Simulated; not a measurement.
# The gap of GaCuSe2 (I-42d): a ladder of methods and an error budget

The study climbs from cheap functionals to G0W0 on GaCuSe2 (I-42d) and then asks what each convergence step is worth.

Calculated with an electronic-structure code; density functionals, hybrids, G0W0, plane waves, PAW.

**Experimental background.**

- Gap 1.72 eV: thermal gap from intrinsic conductivity perpendicular to c, 380-530 K; temperature-dependent electrical conductivity; bulk crystal (n-type Bridgman-grown single crystal) (“Growth and anisotropy of transport properties of CuGaSe2 single crystals”, 2018, pmc:6251020).

- Gap 1.7 eV: thermal gap from Hall coefficient in intrinsic region, perpendicular to c; temperature-dependent Hall effect; bulk crystal (n-type Bridgman-grown single crystal) (“Growth and anisotropy of transport properties of CuGaSe2 single crystals”, 2018, pmc:6251020).

Most raw output is cut from this account.

In doubt: one-shot GW on d or f shells is unsure (steps 7, 8, 9), so the values of those runs are not to be relied on.

**1. Set-up**

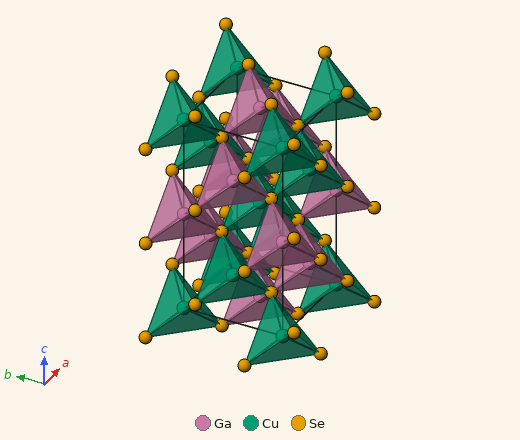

The starting structure, seen from a free direction (gallium pink, copper teal, selenium orange). This picture shows the conventional cell, with its axes. Some periodic images of atoms are drawn too.

The cell and positions come from the Crystallography Open Database and are kept as given unless a step says otherwise.

**2. PBE bands**

The cheap functional maps the bands first; the places of the edges decide which points the dearer methods must see.

This step: DFT, PBE, plane waves, PAW; PAW set soft_1.

input.yaml reads:

```yaml
crystal:
  lattice:
    - [-2.80955, 2.80955, 5.513]
    - [2.80955, -2.80955, 5.513]
    - [2.80955, 2.80955, -5.513]
  atoms:
    - { symbol: Ga, position: [0.5, 0.5, 0.0] }
    - { symbol: Ga, position: [0.25, 0.75, 0.5] }
    - { symbol: Cu, position: [0.0, 0.0, 0.0] }
    - { symbol: Cu, position: [0.75, 0.25, 0.5] }
    - { symbol: Se, position: [0.375, 0.37562, 0.50062] }
    - { symbol: Se, position: [0.62438, 0.125, 0.99938] }
    - { symbol: Se, position: [0.875, 0.87438, 0.49938] }
    - { symbol: Se, position: [0.12562, 0.625, 0.00062] }
kpoints:
  mp_grid: { grid: [6, 6, 6] }
  band_path:
    path:
      - [[0.0, 0.0, 0.0], [0.0, 0.0, 0.5], [0.25, 0.25, 0.25], [0.0, 0.5, 0.0], [0.0, 0.0, 0.0], [0.5, 0.5, -0.5], [0.31492883, 0.68507117, -0.31492883]]
      - [[-0.31492883, 0.31492883, 0.31492883], [0.0, 0.0, 0.0]]
      - [[0.0, 0.0, 0.5], [-0.12985765, 0.12985765, 0.5]]
      - [[0.5, 0.5, -0.12985765], [0.5, 0.5, -0.5]]
    npoints: 10
hamiltonian:
  xc: pbe
  pseudopotentials: { kind: paw, paw: { folder: soft_1 } }
scf:
  occupations: { method: fermi_dirac, width: 0.02 }
  n_extra_bands: 6
output:
  eigenvalues: true
  forces: true
  stress: true
  write_density: true
  write_potential: true
  elf: true
  volumetric_format: npy
```

On the command line:

```console
$ dft run input.yaml --threads 3 --pin off --max-ram 92160MiB --backend cuda --events-out ev --progress --plain --runs-dir out --devices 1 --max-vram 13GiB
```

Run time: 16 s. Hardware: 1 × NVIDIA H100 80GB HBM3 (shared by 6 runs) with 3 threads of AMD EPYC 7R13 (Zen 3), shared host; peak memory 1.1 GiB; 30 s of CPU time.

This step gave:

| Property | Result |
| --- | --- |
| pressure | 2.849 GPa |
| filled bands | 64 |
| gap | 0.2338 eV |
| valence top at | Γ |
| conduction bottom at | Γ |
| least direct gap | 0.2338 eV |

The gap is direct, at Γ.

The electronic bands at the labelled points (eV, zero at the top of the highest nominally filled band):

| point | band 61 | band 62 | band 63 | band 64 | band 65 | band 66 | band 67 | band 68 |
| --- | --- | --- | --- | --- | --- | --- | --- | --- |
| Γ | -1.53 | -0.13 | -0.13 | 0.00 | 0.23 | 1.91 | 2.27 | 3.99 |
| X | -0.82 | -0.82 | -0.50 | -0.50 | 1.19 | 1.19 | 3.32 | 3.32 |
| P | -0.85 | -0.85 | -0.68 | -0.68 | 1.63 | 1.63 | 3.05 | 3.05 |
| N | -1.34 | -1.22 | -1.10 | -0.55 | 2.20 | 2.59 | 3.23 | 4.14 |
| Γ | -1.53 | -0.13 | -0.13 | 0.00 | 0.23 | 1.91 | 2.27 | 3.99 |
| M | -1.23 | -1.23 | -0.91 | -0.91 | 1.88 | 1.88 | 1.96 | 1.96 |
| S | -1.41 | -1.19 | -0.74 | -0.56 | 1.98 | 2.41 | 2.52 | 3.46 |
| jump to S0 | -1.41 | -1.19 | -0.74 | -0.56 | 1.98 | 2.41 | 2.52 | 3.46 |
| Γ | -1.53 | -0.13 | -0.13 | 0.00 | 0.23 | 1.91 | 2.27 | 3.99 |
| jump to X | -0.82 | -0.82 | -0.50 | -0.50 | 1.19 | 1.19 | 3.32 | 3.32 |
| R | -0.85 | -0.85 | -0.69 | -0.69 | 1.47 | 1.47 | 3.84 | 3.84 |
| jump to G | -0.85 | -0.85 | -0.69 | -0.69 | 1.47 | 1.47 | 3.84 | 3.84 |
| M | -1.23 | -1.23 | -0.91 | -0.91 | 1.88 | 1.88 | 1.96 | 1.96 |

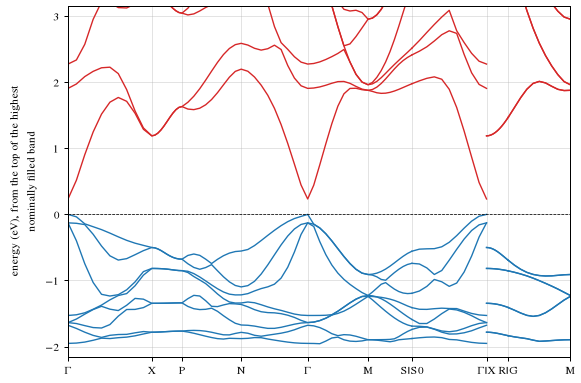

Electronic bands along the path; lines of filled and empty bands in two colours.

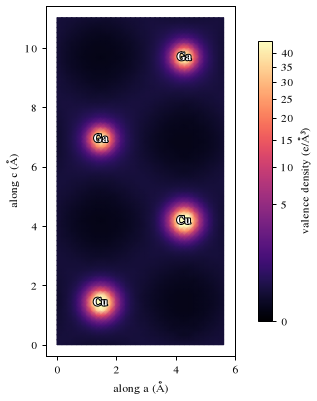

Valence density in the ac plane of the conventional cell at fractional y = 0.000, with atoms of Ga and Cu within 0.2 Å of it. It is the smooth field of the valence electrons, not physical close to the nuclei. The map starts off the cell's origin, so that atoms lie inside it. The colour scale is stretched toward low values.

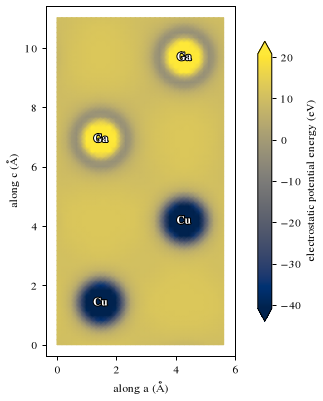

Electrostatic potential energy in the ac plane of the conventional cell at fractional y = 0.000, with atoms of Ga and Cu within 0.2 Å of it. With pseudopotentials it is smooth inside the atoms' cores, unlike the true potential. The map starts off the cell's origin, so that atoms lie inside it.

**3. PBE+SOC**

The many-body steps leave out spin-orbit coupling, so its effect is taken from a two-component run, with twice the bands.

This step: DFT, PBE with spin-orbit coupling, plane waves, PAW; PAW set soft_1.

input.yaml reads:

```yaml
crystal:
  lattice:
    - [-2.80955, 2.80955, 5.513]
    - [2.80955, -2.80955, 5.513]
    - [2.80955, 2.80955, -5.513]
  atoms:
    - { symbol: Ga, position: [0.5, 0.5, 0.0] }
    - { symbol: Ga, position: [0.25, 0.75, 0.5] }
    - { symbol: Cu, position: [0.0, 0.0, 0.0] }
    - { symbol: Cu, position: [0.75, 0.25, 0.5] }
    - { symbol: Se, position: [0.375, 0.37562, 0.50062] }
    - { symbol: Se, position: [0.62438, 0.125, 0.99938] }
    - { symbol: Se, position: [0.875, 0.87438, 0.49938] }
    - { symbol: Se, position: [0.12562, 0.625, 0.00062] }
kpoints:
  mp_grid: { grid: [6, 6, 6] }
  band_path:
    path:
      - [0.0, 0.0, 0.0]
      - [0.0, 0.0, 0.5]
      - [0.25, 0.25, 0.25]
      - [0.0, 0.5, 0.0]
      - [0.5, 0.5, -0.5]
      - [0.31492883, 0.68507117, -0.31492883]
      - [-0.31492883, 0.31492883, 0.31492883]
      - [-0.12985765, 0.12985765, 0.5]
    npoints: 1
hamiltonian:
  xc: pbe
  pseudopotentials: { kind: paw_fr, paw: { folder: soft_1 } }
scf:
  occupations: { method: fermi_dirac, width: 0.02 }
  n_extra_bands: 12
magnetization:
  noncollinear: true
  spin_orbit: true
output:
  eigenvalues: true
  forces: true
  stress: true
```

Wall time 19 s (1 × NVIDIA H100 80GB HBM3 (shared by 6 runs) with 3 threads); peak memory 1.2 GiB; 35 s of CPU time.

Numbers from this step:

```yaml
pressure: 2.859 GPa
gap: 0.2018 eV
valence_top_at: Γ
conduction_bottom_at: Γ
least_direct_gap: 0.2018 eV
```

The gap stands −0.03 eV against PBE.

**4. r2SCAN**

The meta-GGA depends on the orbitals through the kinetic-energy density, which usually opens the gap somewhat.

This step: DFT, r2SCAN, plane waves, PAW; PAW set soft_1.

Changes to input.yaml since step 3:

```diff
@@ -28,10 +28,7 @@
 hamiltonian:
-  xc: pbe
-  pseudopotentials: { kind: paw_fr, paw: { folder: soft_1 } }
+  xc: r2scan
+  pseudopotentials: { kind: paw, paw: { folder: soft_1 } }
 scf:
-  occupations: { method: fermi_dirac, width: 0.02 }
-  n_extra_bands: 12
-magnetization:
-  noncollinear: true
-  spin_orbit: true
+  occupations: { method: fixed }
+  n_extra_bands: 6
 output:
```

Run time: 19 s. Hardware: 1 × NVIDIA H100 80GB HBM3 (shared by 6 runs) with 3 threads; peak memory 1.3 GiB; 27 s of CPU time.

Numbers from this step:

| Item | Value |
| --- | --- |
| pressure | 0.3141 GPa |
| gap | 0.6336 eV |
| valence top at | Γ |
| conduction bottom at | Γ |
| least direct gap | 0.6336 eV |

The gap stands +0.40 eV against PBE.

**5. HSE06**

The screened hybrid is the usual rung above semilocal functionals: a quarter of exact exchange, cut off beyond a few ångström.

This step: DFT, HSE06, plane waves, PAW; PAW set soft_1.

Changes to input.yaml since step 4:

```diff
@@ -15,3 +15,3 @@
 kpoints:
-  mp_grid: { grid: [6, 6, 6] }
+  mp_grid: { grid: [4, 4, 4] }
   band_path:
@@ -28,3 +28,3 @@
 hamiltonian:
-  xc: r2scan
+  xc: hse06
   pseudopotentials: { kind: paw, paw: { folder: soft_1 } }
@@ -35,3 +35 @@
   eigenvalues: true
-  forces: true
-  stress: true
```

Elapsed: 69 s, on 1 × NVIDIA H100 80GB HBM3 (shared by 6 runs) with 3 threads; peak memory 1.8 GiB.

This step gave:

```
gap                  : 1.430 eV
valence top at       : Γ
conduction bottom at : Γ
least direct gap     : 1.430 eV
```

The gap stands +1.20 eV against PBE.

**6. Dielectric tensor**

ε∞ sets how strongly the crystal screens. Perturbation theory gives it with local fields and without a sum over empty bands.

This step: dielectric response by perturbation theory, PBE, plane waves, PAW; PAW set soft_1.

input.yaml reads:

```yaml
crystal:
  lattice:
    - [-2.80955, 2.80955, 5.513]
    - [2.80955, -2.80955, 5.513]
    - [2.80955, 2.80955, -5.513]
  atoms:
    - { symbol: Ga, position: [0.5, 0.5, 0.0] }
    - { symbol: Ga, position: [0.25, 0.75, 0.5] }
    - { symbol: Cu, position: [0.0, 0.0, 0.0] }
    - { symbol: Cu, position: [0.75, 0.25, 0.5] }
    - { symbol: Se, position: [0.375, 0.37562, 0.50062] }
    - { symbol: Se, position: [0.62438, 0.125, 0.99938] }
    - { symbol: Se, position: [0.875, 0.87438, 0.49938] }
    - { symbol: Se, position: [0.12562, 0.625, 0.00062] }
kpoints:
  mp_grid: { grid: [6, 6, 6] }
hamiltonian:
  xc: pbe
  pseudopotentials: { kind: paw, paw: { folder: soft_1 } }
scf:
  occupations: { method: fixed }
dielectric: {}
```

It took 4.8 min on 1 × NVIDIA H100 80GB HBM3 (shared by 6 runs) with 3 threads; peak memory 15 GiB.

This step gave:

| Item | Value |
| --- | --- |
| stated error of ε∞ | 7.3 |

One over ε∞ averages 0.09, well under the quarter of exact exchange in PBE0, which by this rule of thumb may open the gap too far, though a start with so narrow a gap overstates ε∞.

High-frequency dielectric tensor:

```
11.25  0.00  0.00
 0.00 11.25  0.00
 0.00  0.00 11.03
```

**7. G0W0, 4×4×4 mesh, 170 empty bands, screening to 57 eV, PAW set soft_1 files**

G0W0 replaces the xc potential by the self-energy, built once from these orbitals. Only a window of levels is corrected, while the sums run over the empty bands that the input names. This step takes PAW set soft_1 files.

This step: G0W0 on PBE, plane waves, PAW; PAW set soft_1.

Changes to input.yaml since step 6:

```diff
@@ -15,3 +15,3 @@
 kpoints:
-  mp_grid: { grid: [6, 6, 6] }
+  mp_grid: { grid: [4, 4, 4] }
 hamiltonian:
@@ -21,2 +21,7 @@
   occupations: { method: fixed }
-dielectric: {}
+gw:
+  n_empty_bands: 170
+  ecut_chi: 57
+  qp_bands: [v2, c2]
+  qp_kpoints: band_edges
+  screening: { model: contour_deformation }
```

The job ended after 60 s (1 × NVIDIA H100 80GB HBM3 (shared by 6 runs) with 3 threads; peak memory 1.4 GiB).

Numbers from this step:

```yaml
bands_summed: 234
rpa_eps_infinity_on_this_mesh_eigenvalues: 45.83, 45.83, 136.6
plane_waves_in_the_screening_matrix: 179
g0w0_gap_on_the_mesh: 1.037 eV
k_of_the_valence_top: 0, 0, 0
k_of_the_conduction_bottom: 0, 0, 0
starting_gap_on_the_mesh: 0.2316 eV
least_direct_g0w0_gap_on_the_computed_points: 1.037 eV
```

The gap on the mesh goes from 0.23 eV to 1.04 eV, a correction of +0.81 eV. Between the two edge states, bare exchange in place of the xc potential would open the gap by 8.64 eV, and correlation takes back 7.83 eV.

**8. G0W0, 4×4×4 mesh, 481 empty bands, screening to 114 eV, PAW set soft_1 files**

Another rung: the empty bands reach about as high as the screening cutoff, so the two stay in balance.

Changes to input.yaml since step 7:

```diff
@@ -22,4 +22,4 @@
 gw:
-  n_empty_bands: 170
-  ecut_chi: 57
+  n_empty_bands: 481
+  ecut_chi: 114
   qp_bands: [v2, c2]
```

It took 1.9 min on 1 × NVIDIA H100 80GB HBM3 (shared by 6 runs) with 3 threads; peak memory 2.3 GiB; 2.8 min of CPU time.

Numbers from this step:

```yaml
bands_summed: 545
rpa_eps_infinity_on_this_mesh_eigenvalues: 45.69, 45.69, 136.1
plane_waves_in_the_screening_matrix: 461
g0w0_gap_on_the_mesh: 0.7556 eV
k_of_the_valence_top: 0, 0, 0
k_of_the_conduction_bottom: 0, 0, 0
starting_gap_on_the_mesh: 0.2316 eV
least_direct_g0w0_gap_on_the_computed_points: 0.7556 eV
```

Against the run with 4×4×4 mesh, 170 empty bands, screening to 57 eV, PAW set soft_1 files, the gap moves by −0.28 eV.

**9. G0W0, 4×4×4 mesh, 1035 empty bands, screening to 190 eV, PAW set soft_1 files**

Changes to input.yaml since step 8:

```diff
@@ -22,4 +22,4 @@
 gw:
-  n_empty_bands: 481
-  ecut_chi: 114
+  n_empty_bands: 1035
+  ecut_chi: 190.0
   qp_bands: [v2, c2]
```

Run time: 7.5 min. Hardware: 1 × NVIDIA H100 80GB HBM3 (shared by 6 runs) with 3 threads; peak memory 5 GiB; 15 min of CPU time.

Numbers from this step:

```
bands summed                                 : 1099
RPA ε∞ on this mesh (eigenvalues)            : 45.69, 45.69, 136.1
plane waves in the screening matrix          : 1033
q-points in the mesh                         : 64
G0W0 gap on the mesh                         : 0.6538 eV
k of the valence top                         : 0, 0, 0
k of the conduction bottom                   : 0, 0, 0
starting gap on the mesh                     : 0.2316 eV
Z at the valence top                         : 0.6650
Z at the conduction bottom                   : 0.7269
least direct G0W0 gap on the computed points : 0.6538 eV
```

Against the run with 4×4×4 mesh, 481 empty bands, screening to 114 eV, PAW set soft_1 files, the gap moves by −0.10 eV.

Limits: finite bands, cutoff and mesh; mesh may overstate the screening; d shell near the gap, gap tends to lie low; no spin-orbit coupling; coarse k mesh. v1 is the top filled band, c1 the lowest empty one. Levels before and after the correction, in eV, zero at the valence-band top of each column:

|  | conduction bottom | valence top |
| --- | --- | --- |
| Kohn-Sham | 0.23 | 0.00 |
| G0W0 | 0.65 | 0.00 |

|  | level | occupation | energy (eV) |
| --- | --- | --- | --- |
| Kohn-Sham | Γ v2 | 2 | -0.128 |
| Kohn-Sham | Γ v1 | 2 | 0.000 |
| Kohn-Sham | Γ c1 | 0 | 0.232 |
| Kohn-Sham | Γ c2 | 0 | 1.905 |
| G0W0 | Γ v2 | 2 | -0.133 |
| G0W0 | Γ v1 | 2 | 0.000 |
| G0W0 | Γ c1 | 0 | 0.654 |
| G0W0 | Γ c2 | 0 | 2.181 |

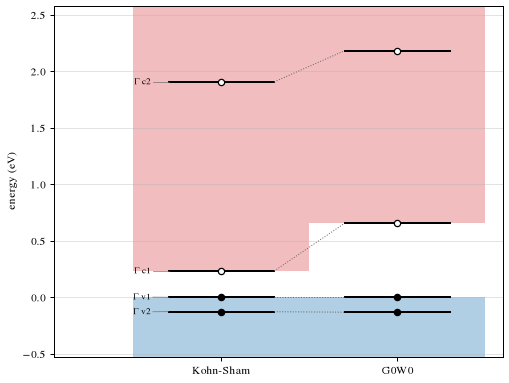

Levels before and after the correction. Shaded: valence and conduction bands. Filled marks are occupied levels, open marks empty ones.

The parts of the quasiparticle energy at the two band edges (eV; QP = start + Σx + Σc − Vxc):

| run | edge | start | Σx | Σc | Vxc | Z | QP |
| --- | --- | --- | --- | --- | --- | --- | --- |
| 234 bands | valence top | 8.54 | -31.69 | 4.62 | -26.75 | 0.67 | 8.22 |
| 234 bands | conduction bottom | 8.77 | -11.19 | -3.22 | -14.89 | 0.73 | 9.25 |
| 545 bands | valence top | 8.54 | -31.69 | 4.63 | -26.75 | 0.67 | 8.23 |
| 545 bands | conduction bottom | 8.77 | -11.19 | -3.48 | -14.89 | 0.73 | 8.99 |
| 1099 bands | valence top | 8.54 | -31.69 | 4.57 | -26.75 | 0.67 | 8.17 |
| 1099 bands | conduction bottom | 8.77 | -11.19 | -3.64 | -14.89 | 0.73 | 8.83 |

[end of part 1 of 2]

[Paths, hosts, dates, memory and timing lines, banners, echoed tables and standing remarks are left out of the program output.]

[Logs are printed without paths, hosts, clocks, repeated set-up lines and the standing remarks that a program may print on its own settings, such as how far it seeks lower states.]

[Runs of the session that timed out or met a known fault of the program may be left out.]

[Cells called generated may have been cut or substituted from an entry of the Crystallography Open Database or the Materials Project.]

[Hosts, paths, dates, database ids (printed as entryN), source tags and the programs' standing remarks are cut or masked in the printed files.]
